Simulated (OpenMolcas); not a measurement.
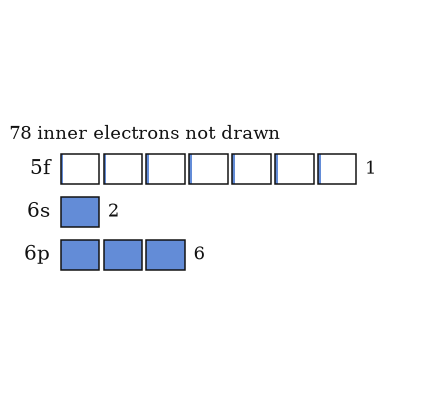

Fig. 1: The outer shells of the leading configuration of the lowest level: a box for each of the 2l + 1 orbitals, shaded by the share of the shell that is filled, with the electron count at the right.

## Run report: Pa⁴⁺, multiconfigurational calculation

Pa⁴⁺, among 6 point charges of −1 e at 2.91 Å, octahedron (Oh), whose field is part of the energies. Computed at this level: state-averaged SS-CASPT2, IPEA shift 0.25, imaginary shift 0.1 hartree, closed shells 6s 6p correlated, active space 1 electron in the shell 5f, basis ANO-RCC-VDZP, DKH2 scalar Hamiltonian, spin-orbit coupling by RASSI with atomic mean-field integrals (OpenMolcas).

## The input
```
&GATEWAY
Coord
1

Pa 0.0 0.0 0.0
Basis=ANO-RCC-VDZP
Group=XYZ
NoMove
AngMom=0.0 0.0 0.0
AMFI
XField
3 Angstrom 0
2.910000 0.000000 0.000000 -1.000000
0.000000 2.910000 0.000000 -1.000000
0.000000 0.000000 2.910000 -1.000000
&SEWARD
&RASSCF
FileOrb=start.orb
Symmetry=2
Spin=2
nActEl=1 0 0
Inactive=21 22
Ras2=0 7
CIRoot=7 7 1
SDav=7
CIMx=300
Iter=120 100
PrWF=0.3
OrbListing=Nothing
MaxOrb=0
>>> COPY $Project.JobIph JOB001
&RASSI
NrOfJobIphs=1 7
1 2 3 4 5 6 7
IphNames
JOB001
EJob
SpinOrbit
DIPRint=1.0
SOCoupling=1000.0
Subsets=2
Property=9
'ANGMOM' 1 'ANGMOM' 2 'ANGMOM' 3 'MLTPL  1' 1 'MLTPL  1' 2 'MLTPL  1' 3
'AMFI' 1 'AMFI' 2 'AMFI' 3
SOProperty=3
'ANGMOM' 1 'ANGMOM' 2 'ANGMOM' 3
>>> COPY JOB001 $Project.JobIph
&CASPT2
Multistate=7 1 2 3 4 5 6 7
NoMult
Frozen=20 19
IPEA=0.25
Imaginary=0.1
MaxIter=60
WThr=0.0 0.3 0.05
PrWF=0.5
NoMix
```

The file start.orb holds starting orbitals from an earlier step. A driver script formed the levels outside the program, from RASSI's spin-orbit matrix and the CASPT2 energies (for multi-state variants, the effective Hamiltonian), averaged over the components of each term or state. The log and the time are those of the CASPT2 step.

Hardware: 1 CPU thread, shared host.

Run as:
```bash
OMP_NUM_THREADS=1 MOLCAS_MEM=2252 MOLCAS_PROJECT=a pymolcas a.inp > a.log  # once for each step of the input, in one work folder
```

## The program's output (extracts)
```
--- CASPT2 ---
Orbital specifications:
      -----------------------

      Symmetry species                           1   2
                                                ag  au
      Frozen orbitals                           20  19
      Inactive orbitals                          1   3
      Active orbitals                            0   7
      Secondary orbitals                        21  13
      Deleted orbitals                           0   0
      Number of basis functions                 42  42
Type of calculation                        SS-CASPT2
      Fock operator                              state-specific
      IPEA shift                                 0.25
      Real shift                                 0.00
      Imaginary shift                            0.10
      The input orbitals will be transformed to quasi-canonical
Reference energy:      -27179.7927182399
      E2 (Non-variational):      -0.1516826558
      Shift correction:          -0.0001523885
      E2 (Variational):          -0.1518350443
      Total energy:          -27179.9445532842
      Residual norm:              0.0000000812
      Reference weight:           0.95571
      Contributions to the CASPT2 correlation energy
      Active & Virtual Only:          0.0000000000
      One Inactive Excited:          -0.0319400434
      Two Inactive Excited:          -0.1197426124
Reference energy:      -27179.7910635159
      E2 (Non-variational):      -0.1528836708
      Shift correction:          -0.0001613099
      E2 (Variational):          -0.1530449807
      Total energy:          -27179.9441084966
      Residual norm:              0.0000001044
      Reference weight:           0.95468
      Contributions to the CASPT2 correlation energy
      Active & Virtual Only:         -0.0000000000
      One Inactive Excited:          -0.0331677891
      Two Inactive Excited:          -0.1197158818
::    CASPT2 Root  1     Total energy: -27179.94455328
::    CASPT2 Root  2     Total energy: -27179.94410850
::    CASPT2 Root  3     Total energy: -27179.94411620
::    CASPT2 Root  4     Total energy: -27179.94409552
::    CASPT2 Root  5     Total energy: -27179.94203795
::    CASPT2 Root  6     Total energy: -27179.94203786
::    CASPT2 Root  7     Total energy: -27179.94152912
```

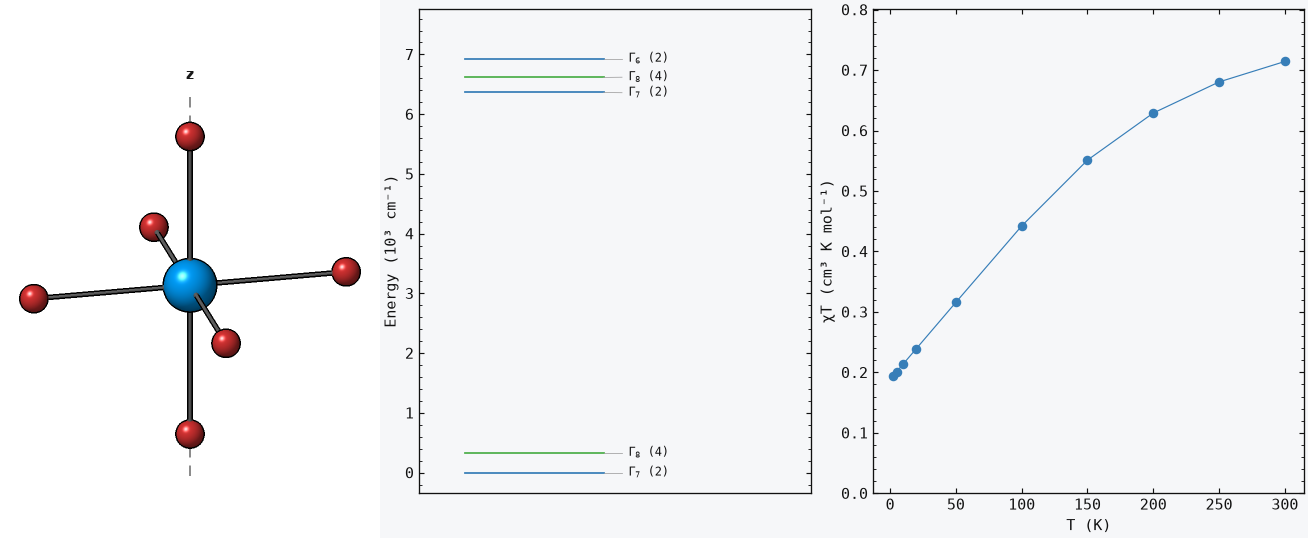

Fig. 2: Pa⁴⁺ (5f) among 6 point charges of −1 e at 2.91 Å, arranged as: octahedron (Oh), with its levels and susceptibility. Labels give the representation in O, Td, D4 or D3 as the site allows (double group for half-integer spin) where it could be assigned and, in brackets, the degeneracy; spin-free states, where drawn, share the zero of the spin-orbit levels. Powder susceptibility by Van Vleck's formula. The ground level is Γ₇, a Kramers doublet, 100 % from states of spin multiplicity 2, effective J = 2.50, with |mJ| = 3/2 the largest share (83 %). Its principal g values are 1.42, 1.42 and 1.42, isotropic. The next level lies at 331 cm⁻¹ (Γ₈). The lowest J multiplet spreads over 331 cm⁻¹. χT is 0.194 cm³ K mol⁻¹ at 2 K and 0.714 at 300 K, an effective moment of 2.39 μB.

## Summary

| quantity | value |
| --- | --- |
| outcome | converged |
| energy of the lowest spin-free term | −27179.94455 hartree |
| energy of the lowest spin-orbit level | −27179.96091 hartree |
| CASPT2 correlation energy | −0.1518 hartree |
| largest spread among components of a term | 111.7 cm⁻¹ |
| lowest reference weight | 0.955 |
| wall time | 2.7 s |

## Notes

The components of ²T1, which symmetry makes degenerate, are split by 112 cm⁻¹ in CASPT2. This is an artefact; the levels of such states rest on averages and are uncertain by about as much. To bear in mind: point charges have no covalency.
